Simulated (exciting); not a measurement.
# Se K-edge absorption of ZnSe (Stilleite), all-electron BSE, part 2 of 2

How far do the exchange and direct terms reshape the Se K edge of ZnSe (Stilleite)?

exciting sodium; X-ray absorption, core-level Bethe-Salpeter equation, exchange and statically screened direct term, Tamm-Dancoff, all-electron LAPW+lo PBE.

So far. Step 3 (A richer basis for the empty states): Against the first ground state the total energy moves by -9 meV an atom and the gap by 0.00 eV.

### 4. Screening, kernels and BSE for Se atom 1

The absorber has 4 Zn at 2.45 Å (tetrahedral, site symmetry -43m).

input.xml reads:

```
<input>
  <title>ZnSe</title>
  <structure speciespath="." autormt="false" epslat="1.0e-5">
    <crystal>
      <basevect>0.0000000000 5.3551058910 5.3551058910</basevect>
      <basevect>5.3551058910 0.0000000000 5.3551058910</basevect>
      <basevect>5.3551058910 5.3551058910 0.0000000000</basevect>
    </crystal>
    <species speciesfile="Se.xml" rmt="2.259">
      <atom coord="0.7500000000 0.7500000000 0.7500000000"/>
    </species>
    <species speciesfile="Zn.xml" rmt="2.240">
      <atom coord="0.0000000000 0.0000000000 0.0000000000"/>
    </species>
  </structure>
  <groundstate do="skip" xctype="GGA_PBE" ngridk="4 4 4" rgkmax="7" gmaxvr="14" nempty="8" swidth="0.001" maxscl="100" epsengy="1e-5"/>
  <xs xstype="BSE" ngridk="5 5 5" ngridq="5 5 5" vkloff="0.097 0.273 0.493" rgkmax="7" nempty="22" gqmax="3" lmaxapwwf="5" lmaxemat="2" broad="0.04300" tevout="true">
    <energywindow intv="458.776 460.393" points="439"/>
    <screening screentype="full" nempty="40"/>
    <BSE xas="true" xasspecies="1" xasatom="1" xasedge="K" bsetype="singlet" nstlxas="1 18"/>
    <qpointset>
      <qpoint>0 0 0</qpoint>
    </qpointset>
    <plan>
      <doonly task="xsgeneigvec"/>
      <doonly task="writepmatxs"/>
      <doonly task="scrgeneigvec"/>
      <doonly task="scrwritepmat"/>
      <doonly task="screen"/>
      <doonly task="scrcoulint"/>
      <doonly task="exccoulint"/>
    </plan>
  </xs>
</input>
```

input.xml for the last start (plan only) reads:

```
  <plan>
    <doonly task="bse"/>
  </plan>
```

Command:

```
> OMP_NUM_THREADS=1 mpirun -n 2 exciting
> OMP_NUM_THREADS=2 exciting
```

Numbers of over 12 decimals in the logs are rounded to 6 here.

Log:

```text
| EXCITING SODIUM started for task xsgeneigvec ( 301)                          =
One-shot GS runs for BSE calculations
One-shot GS runs for k+qmt/2 grids
Info(xsgeneigvec): Generating eigenvectors for Q-point      1
Info(xsgeneigvec): Generation of eigenvectors finished
| EXCITING SODIUM started for task writepmatxs ( 320)                          =
Info(writepmatxs): Momentum matrix elements finished
| EXCITING SODIUM started for task scrgeneigvec ( 401)                         =
One-shot GS runs for BSE calculations
One-shot GS runs for k+qmt/2 grids
Info(xsgeneigvec): Generating eigenvectors for Q-point      1
Using screening GS parameters.
Info(xsgeneigvec): Generation of eigenvectors finished
| EXCITING SODIUM started for task scrwritepmat ( 420)                         =
Info(writepmatxs): Momentum matrix elements finished
Info(scrwritepmat): Momentum matrix elements for screening finished
| EXCITING SODIUM started for task screen ( 430)                               =
Info(screenlauncher): Calculating screening for unshifted q-grid.
Info(screenlauncher): Number of q points:      14
Info(screenlauncher): lowest (partially)  unoccupied state:     18
Info(screenlauncher): highest (partially) occupied state  :     17
Info(screenlauncher): number of occupied states considered:   17
Info(screenlauncher): number of unoccupied states considered:   41
Info(screenlauncher): Starting loop over q-points
Info(screenlauncher): Screening for unshifted q-grid finished
Info(screenlauncher): Screening finished
| EXCITING SODIUM started for task scrcoulint ( 440)                           =
Info(scrcoulintlauncher): Setting up screened Coulomb interaction matrix W.
Info(scrcoulintlauncher): Using momentum transfer vectors from list :   1 to  1
Info(scrcoulintlauncher): Calculating screened Coulomb interaction matrix W
Info(scrcoulintlauncher): Momentum transfer list index: iqmt=  1
Info(scrcoulintlauncher): Momentum transfer: vqmtl=   0.000   0.000   0.000
Info(scrcoulintlauncher): Calculating RR block of W
Info(scrcoulint): Inspecting occupations...
Info(setranges_modxs): Number of non-reduced k-points:      125
Info(setranges_modxs): Number of states considered:       40
Info(setranges_modxs): Number of (partially) occupied states:       18
Info(setranges_modxs): Highest (partially) occupied states:       17
Info(setranges_modxs): Number of (partially) unoccupied states:       23
Info(setranges_modxs): Lowest (partially) unoccupied states:       18
Info(scrcoulint): Selecting transitions...
Info(select_transitions): Inspecting transitions in the  band interval:
  lowest occupied state:   1
  highest occupied state:   2
  lowest unoccupied state:  18
  highest unoccupied state:  35
  Opening gap with a scissor of:      0.000/H      0.000/eV
Info(select_transitions): Number of participating transitions:    4500
Info(scrcoulint): Size of file SCCLI will be about     0.152081 GB
Info(scrcoulint): Using q-grid
Info(scrcoulint): Number of reduced q-points:     14
Info(scrcoulint): Number of non-reduced q-points:    125
Info(scrcoulint): Calculating W(G1,G2,qr) fourier coefficients
Info(scrcoulint): Calculating W matrix elements
Info(scrcoulintlauncher): Screened coulomb interaction finished for iqmt=   1
| EXCITING SODIUM started for task exccoulint ( 441)                           =
Info(exccoulintlauncher): Setting up exchange interaction matrix V.
Info(exccoulintlauncher): Using momentum transfer vectors from list :   1 to  1
Info(exccoulintlauncher):Calculating exchange interaction matrix V
Info(exccoulintlauncher): Momentum transfer list index: iqmt=  1
Info(exccoulintlauncher): Momentum transfer: vqmtl=   0.000   0.000   0.000
Info(exccoulintlauncher): Calculating RR block of V
Info(exccoulint): Inspecting occupations...
Info(setranges_modxs): Number of non-reduced k-points:      125
Info(setranges_modxs): Number of states considered:       40
Info(setranges_modxs): Number of (partially) occupied states:       18
Info(setranges_modxs): Highest (partially) occupied states:       17
Info(setranges_modxs): Number of (partially) unoccupied states:       23
Info(setranges_modxs): Lowest (partially) unoccupied states:       18
Info(exccoulint): Selecting transitions...
Info(select_transitions): Inspecting transitions in the  band interval:
  lowest occupied state:   1
  highest occupied state:   2
  lowest unoccupied state:  18
  highest unoccupied state:  35
  Opening gap with a scissor of:      0.000/H      0.000/eV
Info(select_transitions): Number of participating transitions:    4500
Info(exccoulint): Size of file EXCLI will be about     0.152081 GB
Info(exccoulint): Generating plane wave matrix elements for momentum transfer iqmt=   1
  Timing (in seconds)	   :     765.617
Info(exccoulint): Generating V matrix elements
Info(exccoulint): Zeroing Coulomb potential at G+qmt index:  1
Info(exccoulintlauncher): Exchange interaction finished for iqmt=   1
| EXCITING SODIUM started for task bse ( 445)                                  =
Info(bselauncher): Init time:    0.846318
Info(bselauncher): Setting up and diagonalizing BSE Hamiltonian.
Info(bselauncher): Using momentum transfer vectors from list :   1 to  1
Info(bselauncher): Distributing qmt-points over   1 processes.
Info(bselauncher): BSE type: singlet
Info(bselauncher): Momentum transfer list index: iqmt=  1
Info(bselauncher): Momentum transfer: vqmtl=   0.000   0.000   0.000
Info(bse): Inspecting occupations...
Info(setranges_modxs): Number of non-reduced k-points:      125
Info(setranges_modxs): Number of states considered:       40
Info(setranges_modxs): Number of (partially) occupied states:       18
Info(setranges_modxs): Highest (partially) occupied states:       17
Info(setranges_modxs): Number of (partially) unoccupied states:       23
Info(setranges_modxs): Lowest (partially) unoccupied states:       18
Info(select_transitions): Inspecting transitions in the  band interval:
  lowest occupied state:   1
  highest occupied state:   2
  lowest unoccupied state:  18
  highest unoccupied state:  35
  Opening gap with a scissor of:      0.000/H      0.000/eV
Info(select_transitions): Number of participating transitions:    4500
Info(bse): Selecting transitions...
Info(bse):bsegap (eV): 12496.620496
Info(bse): Assembling BSE matrix
  RR/RA blocks of global BSE-Hamiltonian:
  Size of the Hamiltonian:    4500
  Number of k-points:     125
  Distributing matrix to   1 processes
  Local matrix shape   4500 x  4500
Info(bse): max local RAM needed for BSE matrices ~     0.301749 GB
Info(setup_bse_block): Setting up RR part of hamiltonian
Info(setup_bse_block): Singlet spin state
Info(bse): Diagonalizing RR Hamiltonian (TDA)
Info(bse): Invoking Lapack routine ZHEEVR
      4500 eigen solutions found in the interval:
         i1=       1 i2=    4500
Info(bse): Writing excition energies and oscillator strengths to text file.
Info(makespectrum_dist): Making spectrum using formula for coupling with time reversed AR basis.
Info(makespectrum_dist): Using formalism for vanishing momentum transfer.
Info(writederived): Writing quantities derived from the macroscopic dielectric function.
Info(bselauncher): Spectrum finished for iqmt=  1
Info(bselauncher): All done for BSE type singlet
```

Elapsed: 29 min, on 2 MPI ranks of Arm Neoverse V1, shared host.

Wall time by task: xsgeneigvec 5.7 s, writepmatxs 17 s, scrgeneigvec 4.2 s, scrwritepmat 2.4 s, screen 4.1 min, scrcoulint 11 min, exccoulint 13 min, bse 85 s.

The Se K spectrum of Se atom 1 (energy from the Kohn–Sham onset, core level to the lowest empty state found on the meshes used, 12495.93 eV; the ground-state mesh sets it, and the shifted mesh has its lowest transition 0.69 eV above it; Im ε scaled to the maximum of the singlet run; cut below the end of the band set):

```tsv
E (eV)	Im ε
-8.0	0.03
-7.0	0.03
-6.0	0.04
-5.0	0.05
-4.0	0.07
-3.0	0.09
-2.0	0.14
-1.0	0.22
0.0	0.43
1.0	0.82
2.0	0.99
3.0	0.91
4.0	0.89
5.0	0.84
6.0	0.78
7.0	0.70
8.0	0.62
9.0	0.54
10.0	0.41
11.0	0.38
12.0	0.40
13.0	0.44
14.0	0.45
15.0	0.45
16.0	0.45
17.0	0.44
18.0	0.39
19.0	0.35
20.0	0.34
```

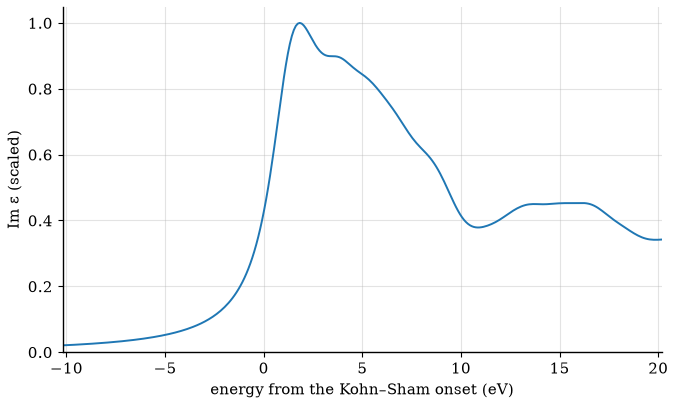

The Se K edge of Se atom 1.

Maxima (height): 1.8 eV (1.00) and 16.1 eV (0.45).

The Hamiltonian has 4500 rows. The lowest groups of eigenvalues and the brightest ones, on the scale above (the program counts from the shifted mesh's onset, 0.69 eV higher). Core spinors bring spin-forbidden partners, so dark means forbidden by spin or by symmetry, and the shifted mesh splits states that symmetry would keep together:

```tsv
energy (eV)	states within 10 meV	relative strength
0.296	2	0.12
0.676	2	0.14
0.908	2	0.41
1.051	2	0.69
1.130	2	0.64
1.197	2	1.00
1.241	2	0.72
1.704	2	0.62
3.549	4	0.88
3.680	2	0.74
```

### 5. Independent particles

Changes to input.xml since step 4:

```diff
@@ -19,3 +19,3 @@
     <screening screentype="full" nempty="40"/>
-    <BSE xas="true" xasspecies="1" xasatom="1" xasedge="K" bsetype="singlet" nstlxas="1 18"/>
+    <BSE xas="true" xasspecies="1" xasatom="1" xasedge="K" bsetype="IP" nstlxas="1 18"/>
     <qpointset>
@@ -24,9 +24,3 @@
     <plan>
-      <doonly task="xsgeneigvec"/>
-      <doonly task="writepmatxs"/>
-      <doonly task="scrgeneigvec"/>
-      <doonly task="scrwritepmat"/>
-      <doonly task="screen"/>
-      <doonly task="scrcoulint"/>
-      <doonly task="exccoulint"/>
+      <doonly task="bse"/>
     </plan>
```

Command:

```
> OMP_NUM_THREADS=2 exciting
```

Log:

```text
| EXCITING SODIUM started for task bse ( 445)                                  =
Info(bselauncher): Init time:    0.866226
Info(bselauncher): Setting up and diagonalizing BSE Hamiltonian.
Info(bselauncher): Using momentum transfer vectors from list :   1 to  1
Info(bselauncher): Distributing qmt-points over   1 processes.
Info(bselauncher): BSE type: IP
Info(bselauncher): Momentum transfer list index: iqmt=  1
Info(bselauncher): Momentum transfer: vqmtl=   0.000   0.000   0.000
Info(bse): Inspecting occupations...
Info(setranges_modxs): Number of non-reduced k-points:      125
[...]
highest unoccupied state:  35
  Opening gap with a scissor of:      0.000/H      0.000/eV
Info(select_transitions): Number of participating transitions:    4500
Info(bse): Selecting transitions...
Info(bse):bsegap (eV): 12496.620496
Info(bse): IP requested, nothing much to do
Info(bse): Writing excition energies and oscillator strengths to text file.
Info(makespectrum_dist): Making spectrum using formula for coupling with time reversed AR basis.
Info(makespectrum_dist): Using formalism for vanishing momentum transfer.
Info(writederived): Writing quantities derived from the macroscopic dielectric function.
Info(bselauncher): Spectrum finished for iqmt=  1
Info(bselauncher): All done for BSE type IP
```

It took 3 s on 2 threads.

Maxima (height): 6.8 eV (0.75) and 17.4 eV (0.55). Against the singlet run the r.m.s. difference is 37 %. Moving the earlier curve by +2.3 eV leaves 19 %. The highest maximum lies at 6.8 eV (0.75), against 1.8 eV (1.00).

### 6. Exchange alone

Changes to input.xml since step 5:

```diff
@@ -19,3 +19,3 @@
     <screening screentype="full" nempty="40"/>
-    <BSE xas="true" xasspecies="1" xasatom="1" xasedge="K" bsetype="IP" nstlxas="1 18"/>
+    <BSE xas="true" xasspecies="1" xasatom="1" xasedge="K" bsetype="RPA" nstlxas="1 18"/>
     <qpointset>
```

Command:

```
> OMP_NUM_THREADS=2 exciting
```

Log:

```text
| EXCITING SODIUM started for task bse ( 445)                                  =
Info(bselauncher): Init time:    0.847480
Info(bselauncher): Setting up and diagonalizing BSE Hamiltonian.
Info(bselauncher): Using momentum transfer vectors from list :   1 to  1
Info(bselauncher): Distributing qmt-points over   1 processes.
Info(bselauncher): BSE type: RPA
Info(bselauncher): Momentum transfer list index: iqmt=  1
Info(bselauncher): Momentum transfer: vqmtl=   0.000   0.000   0.000
Info(bse): Inspecting occupations...
Info(setranges_modxs): Number of non-reduced k-points:      125
[...]
Info(setup_bse_block): Setting up RR part of hamiltonian
Info(setup_bse_block): Using RPA approximation
Info(bse): Diagonalizing RR Hamiltonian (TDA)
Info(bse): Invoking Lapack routine ZHEEVR
      4500 eigen solutions found in the interval:
         i1=       1 i2=    4500
Info(bse): Writing excition energies and oscillator strengths to text file.
Info(makespectrum_dist): Making spectrum using formula for coupling with time reversed AR basis.
Info(makespectrum_dist): Using formalism for vanishing momentum transfer.
Info(writederived): Writing quantities derived from the macroscopic dielectric function.
Info(bselauncher): Spectrum finished for iqmt=  1
Info(bselauncher): All done for BSE type RPA
```

It took 82 s on 2 threads.

Maxima (height): 6.8 eV (0.75) and 17.4 eV (0.55). The spectrum is that of the independent-particle run within 1 %.

### 7. The levels of theory side by side

```tsv
level	curve passes 0.15 (eV)	highest maximum (eV)	its height
IP	0.2	6.8	0.75
RPA	0.2	6.8	0.75
singlet	-1.7	1.8	1.00
```

```tsv
E (eV)	IP	RPA	singlet
-8.0	0.02	0.02	0.03
-7.0	0.02	0.02	0.03
-6.0	0.03	0.03	0.04
-5.0	0.03	0.03	0.05
-4.0	0.04	0.04	0.07
-3.0	0.05	0.05	0.09
-2.0	0.06	0.06	0.14
-1.0	0.09	0.09	0.22
0.0	0.14	0.14	0.43
1.0	0.24	0.24	0.82
2.0	0.43	0.43	0.99
3.0	0.59	0.59	0.91
4.0	0.65	0.65	0.89
5.0	0.71	0.71	0.84
6.0	0.75	0.75	0.78
7.0	0.75	0.75	0.70
8.0	0.72	0.72	0.62
9.0	0.71	0.71	0.54
10.0	0.60	0.60	0.41
11.0	0.47	0.47	0.38
12.0	0.44	0.44	0.40
13.0	0.46	0.46	0.44
14.0	0.49	0.49	0.45
15.0	0.49	0.49	0.45
16.0	0.51	0.51	0.45
17.0	0.55	0.55	0.44
18.0	0.53	0.53	0.39
19.0	0.49	0.49	0.35
20.0	0.46	0.46	0.34
```

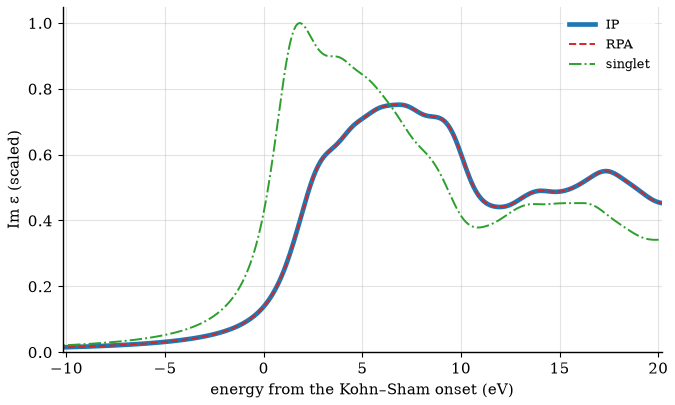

The spectrum at each level.

### 8. Results

```
absorber and edge   : Se K, atom 1
surroundings        : 4 Zn at 2.45 Å (tetrahedral, site symmetry -43m)
first bright state  : 0.30 eV from the Kohn–Sham onset, on this mesh
highest maximum     : 1.8 eV
cost of the BSE run : 29 min on 2 MPI ranks of Arm Neoverse V1, shared host; the last task ran on as many threads
```

**Reading.** Is a core exciton bound? Undecided on this mesh: the first bright state (over 5 % of the brightest) lies at 0.30 eV from the Kohn–Sham onset and at -0.39 eV from the lowest bare transition of its own mesh. Exchange alone changes the independent-particle spectrum by 0.0 % r.m.s. A mesh of 125 points doesn't converge binding energies. Exchange and the short-range direct term aren't converged in the kernel cutoff. The zero comes from the unshifted 4×4×4 ground-state mesh; it is exact only where the band minimum lies on that mesh. The Kohn–Sham onset, 12496 eV, is no photon energy (tabulated edge of the element: 12658 eV): the scale needs a rigid shift. No quasiparticle correction widens the gap or stretches the bands. Vibrations and energy-dependent lifetimes are left out. The structure is a published determination, not relaxed.

[Banner, clock and machine lines of the logs are left out without a mark of their own.]

[Logs are printed without paths, hosts, clocks, repeated set-up lines and the standing remarks that a program may print on its own settings, such as how far it seeks lower states.]

[Hosts, paths, dates, database ids (printed as entryN), source tags and the programs' standing remarks are cut or masked in the printed files.]
